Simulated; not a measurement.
# The cluster B₂H₄− (doublet): inputs that go wrong

Aim: try 2 inputs for the cluster B₂H₄− (doublet) as typed, read how each ends, and find what has to change.

Method: the settings change from run to run; program: unnamed code, Gaussian basis.

## (1) The relaxed structure

The structure was relaxed beforehand with PBE-D4 in a triple-zeta def2 set.

6 atoms, charge -1, spin multiplicity 2.

Atoms are counted from 1 here; the program's logs count them from 0.

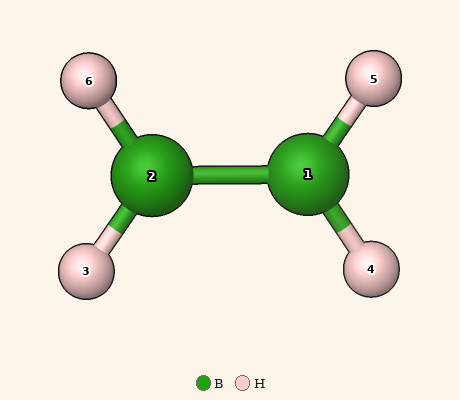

The structure; boron green, hydrogen pink; atoms are numbered from 1 in the order of the file.

## (2) Try 1

Contents of in.yaml:

```yaml
crystal:
  periodic: [false, false, false]
  atoms:
    - {symbol: B, position_ang: [0.126991, 1.522692, -0.303331]}
    - {symbol: B, position_ang: [-0.127253, -1.522653, 0.303387]}
    - {symbol: H, position_ang: [-0.492975, -3.137910, -1.330651]}
    - {symbol: H, position_ang: [-0.027956, 2.430184, -2.439997]}
    - {symbol: H, position_ang: [0.493056, 3.137949, 1.330632]}
    - {symbol: H, position_ang: [0.028138, -2.430243, 2.439979]}
basis:
  gaussian: {orbitals: pcseg-2}
total_charge: -1
magnetization: {spin_polarized: true, initial_magnetization: 1}
hamiltonian: {xc: {name: LC-wPBE}}
scf: {lower_state_search: off}
```

Started as:

```sh
> dft run in.yaml --threads 4 --pin off --events-out ev --progress --plain --max-ram 3916MiB
```

The program printed:

```text
Functional definition: LC-wPBE
  name "LC-wPBE"
  cite "Vydrov & Scuseria, J. Chem. Phys. 125, 234109 (2006) doi:10.1063/1.2409292"
  cite "Heyd & Scuseria, J. Chem. Phys. 120, 7274 (2004) doi:10.1063/1.1668634"
  cite "Ernzerhof & Perdew, J. Chem. Phys. 109, 3313 (1998) doi:10.1063/1.476928"
  cite "Perdew, Burke & Ernzerhof, Phys. Rev. Lett. 77, 3865 (1996) doi:10.1103/PhysRevLett.77.3865"
  parent pbe
  parameter omega = 0.4/bohr
  exchange = pbe_x_sr(omega) + exact_x_lr(omega)
  correlation = pbe_c
these checks for a lower state are left out or cut short: stability, starts, cluster_reference, orbital_swaps, neighbouring_geometries, increment
564 factors; their error is unknown
204 factors; integrals over basis functions are off by at most 3.9e-4 eV
mean field evaluation 1: about -1394.7986 eV, gradient 1.6e1 eV
mean field evaluation 2: about -1396.8463 eV, gradient 1.6e1 eV
mean field evaluation 4: about -1399.6350 eV, gradient 1.8e0 eV
mean field evaluation 8: about -1400.1588 eV, gradient 3.5e-1 eV
mean field evaluation 16: about -1400.1396 eV, gradient 3.3e-4 eV
mean field -1400.13958882 eV, -51.4541808404 hartree, gradient 4.4e-6 eV, S^2 1.823276; 0 other end points of the search recorded, 0 dependent functions left out
reference -1400.13958883 eV, -51.4541808409 hartree; 8, 7 occupied and 108, 109 virtual orbitals, 564 factors
Total energy: -1400.13958883 eV, -51.4541808409 hartree
Checks for a lower state left out: stability, starts, cluster_reference, orbital_swaps, neighbouring_geometries, increment
```

It took 0.65 s on 4 threads of Arm Neoverse V1, shared host.

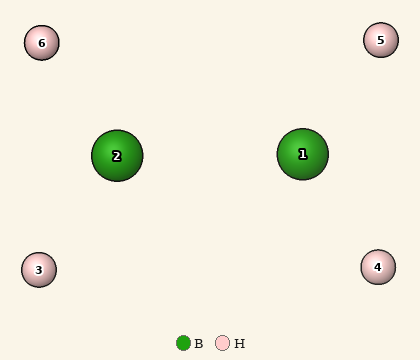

The geometry of this input.

**Diagnosis.** It ended without an error, which proves nothing about the input. The coordinates are in bohr but typed as ångström. The shortest distance is 2.33 Å (B2–H3), against 1.23 Å in the relaxed molecule. Its energy is no property of the relaxed molecule. Fix: take the coordinates from the file in ångström.

## (3) Try 2

Contents of in.yaml:

```yaml
crystal:
  periodic: [false, false, false]
  atoms:
    - {symbol: B, position_ang: [-0.005867, 0.879479, -0.131108]}
    - {symbol: B, position_ang: [0.078993, -0.791605, 0.100569]}
    - {symbol: H, position_ang: [-0.276434, -1.705500, -0.633739]}
    - {symbol: H, position_ang: [-0.056119, 1.313764, -1.397287]}
    - {symbol: H, position_ang: [0.407018, 1.627996, 0.780343]}
    - {symbol: H, position_ang: [-0.012617, -1.220964, 1.227550]}
basis:
  gaussian: {orbitals: def2-SVPD, fitting: {mean_field: def2-universal-jkfit}, final_grid: {core_spheres: 8, valence_spheres: 7, degree: 23}}
total_charge: 3
magnetization: {spin_polarized: true, initial_magnetization: 1}
hamiltonian: {xc: {name: r2SCANh}}
scf: {omitted_lower_state_checks: [starts]}
output: {forces: true}
```

Launched as before.

The program printed, cut to the lines that bear on the results:

```text
Functional definition: r2SCANh
  name "r2SCANh"
  cite "Bursch, Neugebauer, Ehlert & Grimme, J. Chem. Phys. 156, 134105 (2022) doi:10.1063/5.0086040"
  cite "Furness, Kaplan, Ning, Perdew & Sun, J. Phys. Chem. Lett. 11, 8208 (2020) doi:10.1021/acs.jpclett.0c02405"
  cite "Furness, Kaplan, Ning, Perdew & Sun, J. Phys. Chem. Lett. 11, 9248 (2020) doi:10.1021/acs.jpclett.0c03077"
  parent r2scan
[...]
222 factors; integrals over basis functions are off by at most 3.7e-1 eV
[...]
mean field -1355.97085776 eV, -49.8310099125 hartree, gradient 1.3e-5 eV, S^2 1.546906; 0 other end points of the search recorded, 0 dependent functions left out
[...]
reference -1355.97086847 eV, -49.8310103062 hartree; 6, 5 occupied and 66, 67 virtual orbitals, 222 factors
Total energy: -1355.97086847 eV, -49.8310103062 hartree
Atom 0 at    -0.005867     0.879479    -0.131108 Å, force    -0.848488     1.158943    -0.885711 eV/Å
Atom 1 at     0.078993    -0.791605     0.100569 Å, force     1.102611     0.731216    -1.362077 eV/Å
Atom 2 at    -0.276434    -1.705500    -0.633739 Å, force    -0.788000    -2.759286    -1.151261 eV/Å
Atom 3 at    -0.056119     1.313764    -1.397287 Å, force    -0.171117     0.886307    -2.353396 eV/Å
Atom 4 at     0.407018     1.627996     0.780343 Å, force     1.066024     2.173680     2.559269 eV/Å
Atom 5 at    -0.012617    -1.220964     1.227550 Å, force    -0.361029    -2.190860     3.193175 eV/Å
Dipole moment:     0.006757     0.281479    -0.101835 e Å
Checks for a lower state left out: starts
```

Run time: 1.1 s. Hardware: 4 threads of Arm Neoverse V1, shared host.

**Diagnosis.** The run converged, but a converged run isn't a right one. The charge is far from anything that the molecule holds. Its coordinates are also moved off the relaxed structure (shortest distance 1.21 Å, against 1.23 Å), and have to be restored too. It asks for charge +3; the species has -1. Its energy belongs to another ion. To mend it, type the charge that the molecule really has.

## (4) Summary

```
try              level      ended                                                    cause    time
  1    LC-wPBE/pcseg-2  converged        the coordinates are in bohr but typed as ångström  0.65 s
  2  r2SCANh/def2-SVPD  converged  the charge is far from anything that the molecule holds   1.1 s
```

2 converged. The dangerous case is the input that converges on a wrong geometry, charge, spin, basis or grid: often only a look at the input shows it.
